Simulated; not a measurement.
**H5OSbSi: a spread of methods and bases**

How do the results and run time of H5OSbSi respond when the settings are drawn wide?

The runs use an electronic-structure code, Gaussian basis; the settings change from run to run.

## 1. The molecule

The structure was relaxed beforehand with PBE0-D4 in a triple-zeta def2 set. Sb takes a core potential in def2 sets; no spin-orbit term is included.

SMILES `[OH][SbH][SiH3]`, 8 atoms, charge 0, spin multiplicity 1.

Atoms are counted from 1 here; the program's logs count them from 0.

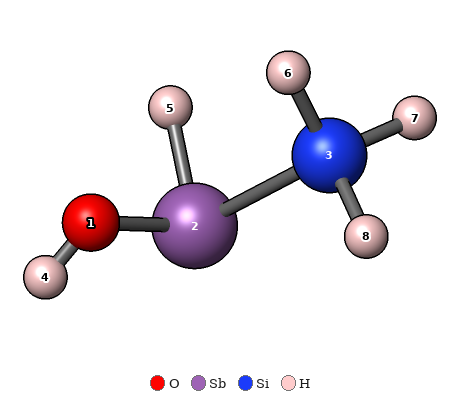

The geometry (oxygen red, antimony purple, silicon blue, hydrogen pink); atoms are numbered from 1 in the order of the file.

## 2. B2GP-PLYP/ANO-RCC-VTZP

Set apart from the defaults: atoms shaken by 0.15 Å, high accuracy, the search for lower states set to off.

File in.yaml:

```yaml
crystal:
  periodic: [false, false, false]
  atoms:
    - {symbol: O, position_ang: [-1.775085, 0.394027, -0.848764]}
    - {symbol: Sb, position_ang: [0.033046, 0.481391, -1.294648]}
    - {symbol: Si, position_ang: [0.745663, -0.655744, 0.665162]}
    - {symbol: H, position_ang: [-2.253561, 0.833328, -1.524671]}
    - {symbol: H, position_ang: [0.296382, 1.926775, -0.417103]}
    - {symbol: H, position_ang: [-0.237852, -0.418228, 1.934965]}
    - {symbol: H, position_ang: [2.342836, -0.578701, 1.065943]}
    - {symbol: H, position_ang: [0.459850, -2.454077, 0.675402]}
basis:
  gaussian: {orbitals: ANO-RCC-VTZP}
hamiltonian: {xc: {name: B2GP-PLYP}}
accuracy: high
scf: {lower_state_search: off}
output: {forces: true}
```

Started as:

```bash
$ dft run in.yaml --threads 2 --pin off --events-out ev --progress --plain --max-ram 4352MiB
```

Output:

```text
Functional definition: B2GP-PLYP
  name "B2GP-PLYP"
  cite "Karton, Tarnopolsky, Lamère, Schatz & Martin, J. Phys. Chem. A 112, 12868 (2008) doi:10.1021/jp801805p"
  cite "Becke, Phys. Rev. A 38, 3098 (1988) doi:10.1103/PhysRevA.38.3098"
  cite "Lee, Yang & Parr, Phys. Rev. B 37, 785 (1988) doi:10.1103/PhysRevB.37.785"
  parameter a = 0.65
  parameter c = 0.36
  exchange = (1 - a)*b88_x + a*exact_x
  correlation = (1 - c)*lyp_c + c*(mp2_os + mp2_ss)
these checks for a lower state are left out or cut short: starts, cluster_reference, orbital_swaps, neighbouring_geometries, increment
3819 factors; integrals over basis functions are off by at most 4.8e-9 eV
mean field evaluation 1: about -186331.7127 eV, gradient 4.6e1 eV
mean field evaluation 2: about -186331.9647 eV, gradient 4.6e1 eV
mean field evaluation 4: about -186335.6823 eV, gradient 3.6e0 eV
mean field evaluation 8: about -186335.7269 eV, gradient 2.5e-1 eV
mean field evaluation 16: about -186335.7281 eV, gradient 6.8e-4 eV
mean field -186335.72808868 eV, -6847.7117043660 hartree, gradient 3.6e-8 eV, S^2 0.000000; 0 other end points of the search recorded, 0 dependent functions left out
24 core orbitals not correlated: weight in the atoms' cores, before any rotation towards them, 1.000 or more for the frozen orbitals, at most 0.000 for the correlated occupied ones
reference -186335.72811161 eV, -6847.7117052088 hartree; 15, 15 occupied and 163, 163 virtual orbitals, 3819 factors
second order -29.32356899 eV of doubles, -0.00000000 eV of singles
the calculation of the forces begins
Total energy: -186346.28459645 eV, -6848.0996488711 hartree
Relativity: scalar
Atom 0 at    -1.775085     0.394027    -0.848764 Å, force    -2.267984    -0.663335     1.338223 eV/Å
Atom 1 at     0.033046     0.481391    -1.294648 Å, force     2.527913     1.406730    -2.597896 eV/Å
Atom 2 at     0.745663    -0.655744     0.665162 Å, force     0.791616    -4.582468     4.643366 eV/Å
Atom 3 at    -2.253561     0.833328    -1.524671 Å, force    -1.013224     0.430566    -0.745051 eV/Å
Atom 4 at     0.296382     1.926775    -0.417103 Å, force     0.197019     0.103840    -0.077631 eV/Å
Atom 5 at    -0.237852    -0.418228     1.934965 Å, force     1.349310     0.202467    -1.482684 eV/Å
Atom 6 at     2.342836    -0.578701     1.065943 Å, force    -2.156511     0.198544    -0.623508 eV/Å
Atom 7 at     0.459850    -2.454077     0.675402 Å, force     0.571861     2.903657    -0.454818 eV/Å
Dipole moment:     0.049263     0.315459    -0.406239 e Å
Checks for a lower state left out: starts, cluster_reference, orbital_swaps, neighbouring_geometries, increment
```

Run time: 6.8 min. Hardware: 2 threads of Arm Neoverse V1, shared host; peak memory 1.7 GiB.

Largest force 6.572 eV/Å, dipole 2.48 D.

## 3. BLYP/def2-SVP

Set apart from the defaults: charge -1, multiplicity 2, density fitting with def2-universal-jkfit, D3(BJ) dispersion.

File in.yaml:

```yaml
crystal:
  periodic: [false, false, false]
  atoms:
    - {symbol: O, position_ang: [-1.806337, 0.566414, -0.809762]}
    - {symbol: Sb, position_ang: [0.105558, 0.580520, -1.339041]}
    - {symbol: Si, position_ang: [0.807251, -0.748645, 0.758316]}
    - {symbol: H, position_ang: [-2.356795, 0.529478, -1.595762]}
    - {symbol: H, position_ang: [0.475723, 2.052368, -0.535955]}
    - {symbol: H, position_ang: [0.101378, -0.242487, 1.962490]}
    - {symbol: H, position_ang: [2.277991, -0.607850, 0.942347]}
    - {symbol: H, position_ang: [0.487531, -2.186897, 0.561567]}
basis:
  gaussian: {orbitals: def2-SVP, fitting: {mean_field: def2-universal-jkfit}}
total_charge: -1
magnetization: {spin_polarized: true, initial_magnetization: 1}
hamiltonian: {xc: {name: BLYP}, dispersion: d3bj}
output: {forces: true}
```

The command is unchanged.

Output:

```text
Functional definition: BLYP
  name "BLYP"
  cite "Becke, Phys. Rev. A 38, 3098 (1988) doi:10.1103/PhysRevA.38.3098"
  cite "Lee, Yang & Parr, Phys. Rev. B 37, 785 (1988) doi:10.1103/PhysRevB.37.785"
  parameter beta = 0.0042
  parameter a = 0.04918
  parameter b = 0.132
  parameter c = 0.2533
  parameter d = 0.349
  exchange = b88_x(beta = beta)
  correlation = lyp_c(a = a, b = b, c = c, d = d)
513 factors; integrals over basis functions are off by at most 3.6e-1 eV
mean field evaluation 1: about -16534.1390 eV, gradient 2.0e1 eV
mean field evaluation 2: about -16528.2256 eV, gradient 4.4e1 eV
mean field evaluation 4: about -16536.0249 eV, gradient 2.7e0 eV
mean field evaluation 8: about -16536.0791 eV, gradient 8.4e-2 eV
mean field evaluation 16: about -16536.0792 eV, gradient 6.0e-5 eV
mean field -16536.07920098 eV, -607.6897020790 hartree, gradient 6.0e-5 eV, S^2 0.751233; 3 other end points of the search recorded, 0 dependent functions left out
the calculation of the forces begins
reference -16536.07956330 eV, -607.6897153939 hartree; 26, 25 occupied and 57, 58 virtual orbitals, 513 factors
Total energy: -16536.46242744 eV, -607.7037853917 hartree
Atom 0 at    -1.806337     0.566414    -0.809762 Å, force    -2.300458    -0.059721     2.549085 eV/Å
Atom 1 at     0.105558     0.580520    -1.339041 Å, force     2.878232    -0.237345    -2.274941 eV/Å
Atom 2 at     0.807251    -0.748645     0.758316 Å, force    -0.834237     0.551425    -0.818281 eV/Å
Atom 3 at    -2.356795     0.529478    -1.595762 Å, force    -0.461330    -0.057343    -1.236874 eV/Å
Atom 4 at     0.475723     2.052368    -0.535955 Å, force     0.091409     0.624172     0.326684 eV/Å
Atom 5 at     0.101378    -0.242487     1.962490 Å, force     0.042546    -0.128461     0.852643 eV/Å
Atom 6 at     2.277991    -0.607850     0.942347 Å, force     0.484090    -0.109610     0.398761 eV/Å
Atom 7 at     0.487531    -2.186897     0.561567 Å, force     0.099748    -0.583116     0.202924 eV/Å
Dipole moment:     0.111503    -0.015484    -0.335592 e Å
```

Wall time 2.6 s (2 threads of Arm Neoverse V1, shared host).

Largest force 3.676 eV/Å, ⟨S²⟩ 0.751.

## 4. wB97/def2-TZVP

Options: unrestricted orbitals, relativity set to none, high accuracy.

Changes to in.yaml since step 3:

```diff
@@ -12,6 +12,5 @@
 basis:
-  gaussian: {orbitals: def2-SVP, fitting: {mean_field: def2-universal-jkfit}}
-total_charge: -1
-magnetization: {spin_polarized: true, initial_magnetization: 1}
-hamiltonian: {xc: {name: BLYP}, dispersion: d3bj}
-output: {forces: true}
+  gaussian: {orbitals: def2-TZVP}
+magnetization: {spin_polarized: true, initial_magnetization: 0}
+hamiltonian: {xc: {name: wB97}, pseudopotentials: {relativity: none}}
+accuracy: high
```

The command is unchanged.

Output:

```text
Functional definition: wB97
  name "wB97"
  cite "Chai & Head-Gordon, J. Chem. Phys. 128, 084106 (2008) doi:10.1063/1.2834918"
  cite "Becke, J. Chem. Phys. 107, 8554 (1997) doi:10.1063/1.475007"
  parameter omega = 0.4/bohr
  parameter cx1 = 1.13116
  parameter cx2 = -2.74915
  parameter cx3 = 12.0900
  parameter cx4 = -5.71642
  parameter css1 = -2.55352
  parameter css2 = 11.8926
  parameter css3 = -26.9452
  parameter css4 = 17.0927
  parameter cos1 = 3.99051
  parameter cos2 = -17.0066
  parameter cos3 = 1.07292
  parameter cos4 = 8.88211
  # The coefficients of nought are those of the uniform gas.
  exchange = spin_sum(e_x_unif_sr(omega)*poly(b97_u_x, 1, cx1, cx2, cx3, cx4)) + exact_x_lr(omega)
  correlation = spin_sum(e_c_pw_same_spin*poly(b97_u_same, 1, css1, css2, css3, css4))
      + integral(e_c_pw_opposite_spin*poly(b97_u_opposite, 1, cos1, cos2, cos3, cos4))
2868 factors; integrals over basis functions are off by at most 3.6e-9 eV
668 factors; integrals over basis functions are off by at most 2.3e-9 eV
mean field evaluation 1: about -16541.0674 eV, gradient 3.5e1 eV
mean field evaluation 2: about -16537.8861 eV, gradient 4.8e1 eV
mean field evaluation 4: about -16545.4819 eV, gradient 9.2e-1 eV
mean field evaluation 8: about -16545.4723 eV, gradient 2.2e-2 eV
mean field evaluation 16: about -16545.4723 eV, gradient 2.8e-5 eV
mean field -16545.47230267 eV, -608.0348921990 hartree, gradient 3.6e-8 eV, S^2 0.000000; 0 other end points of the search recorded, 0 dependent functions left out
reference -16545.47230151 eV, -608.0348921565 hartree; 25, 25 occupied and 123, 123 virtual orbitals, 2868 factors
Total energy: -16545.47230151 eV, -608.0348921565 hartree
```

Run time: 45 s. Hardware: 2 threads of Arm Neoverse V1, shared host; peak memory 1.2 GiB.

⟨S²⟩ 0.000.

## 5. B3LYP5/STO-3G

Set apart from the defaults: atoms shaken by 0.03 Å, high accuracy.

File in.yaml:

```yaml
crystal:
  periodic: [false, false, false]
  atoms:
    - {symbol: O, position_ang: [-1.802281, 0.525776, -0.844768]}
    - {symbol: Sb, position_ang: [0.133620, 0.564626, -1.415559]}
    - {symbol: Si, position_ang: [0.795681, -0.712769, 0.758334]}
    - {symbol: H, position_ang: [-2.373698, 0.561610, -1.591104]}
    - {symbol: H, position_ang: [0.448828, 2.082148, -0.481798]}
    - {symbol: H, position_ang: [0.114173, -0.267436, 1.946855]}
    - {symbol: H, position_ang: [2.285933, -0.634826, 0.950947]}
    - {symbol: H, position_ang: [0.513442, -2.216532, 0.633519]}
basis:
  gaussian: {orbitals: STO-3G}
hamiltonian: {xc: {name: B3LYP5}}
accuracy: high
output: {forces: true}
```

Same command.

Output:

```text
Functional definition: B3LYP5
  name "B3LYP5"
  cite "Stephens, Devlin, Chabalowski & Frisch, J. Phys. Chem. 98, 11623 (1994) doi:10.1021/j100096a001"
  cite "Becke, Phys. Rev. A 38, 3098 (1988) doi:10.1103/PhysRevA.38.3098"
  cite "Lee, Yang & Parr, Phys. Rev. B 37, 785 (1988) doi:10.1103/PhysRevB.37.785"
  cite "Vosko, Wilk & Nusair, Can. J. Phys. 58, 1200 (1980) doi:10.1139/p80-159"
  parameter a0 = 0.2
  parameter ax = 0.72
  parameter ac = 0.81
  exchange = (1 - a0 - ax)*slater_x + ax*b88_x + a0*exact_x
  correlation = (1 - ac)*vwn5_c + ac*lyp_c
714 factors; integrals over basis functions are off by at most 5.6e-9 eV
mean field evaluation 1: about -180040.0756 eV, gradient 2.2e1 eV
mean field evaluation 2: about -180036.5156 eV, gradient 4.1e1 eV
mean field evaluation 4: about -180041.9088 eV, gradient 1.6e0 eV
mean field evaluation 8: about -180041.8465 eV, gradient 3.3e-2 eV
mean field evaluation 16: about -180041.8465 eV, gradient 9.8e-7 eV
mean field -180041.84650145 eV, -6616.4158221816 hartree, gradient 3.9e-8 eV, S^2 0.000000; 0 other end points of the search recorded, 0 dependent functions left out
the calculation of the forces begins
reference -180041.84653532 eV, -6616.4158234263 hartree; 39, 39 occupied and 7, 7 virtual orbitals, 714 factors
Total energy: -180041.84653532 eV, -6616.4158234263 hartree
Atom 0 at    -1.802281     0.525776    -0.844768 Å, force     3.029740    -0.143617     4.592513 eV/Å
Atom 1 at     0.133620     0.564626    -1.415559 Å, force     0.001661     1.275533     1.804352 eV/Å
Atom 2 at     0.795681    -0.712769     0.758334 Å, force     1.067231    -2.090407    -0.870453 eV/Å
Atom 3 at    -2.373698     0.561610    -1.591104 Å, force    -2.638725     0.182702    -4.523852 eV/Å
Atom 4 at     0.448828     2.082148    -0.481798 Å, force    -0.341937    -1.457246    -1.150910 eV/Å
Atom 5 at     0.114173    -0.267436     1.946855 Å, force    -0.029490     0.228079     0.096272 eV/Å
Atom 6 at     2.285933    -0.634826     0.950947 Å, force    -1.331452     0.124218    -0.050653 eV/Å
Atom 7 at     0.513442    -2.216532     0.633519 Å, force     0.242971     1.880737     0.102730 eV/Å
Dipole moment:    -0.076182     0.053937    -0.126170 e Å
```

Run time: 2.7 s. Hardware: 2 threads of Arm Neoverse V1, shared host.

Largest force 5.504 eV/Å, dipole 0.75 D.

[end of part 1 of 2]
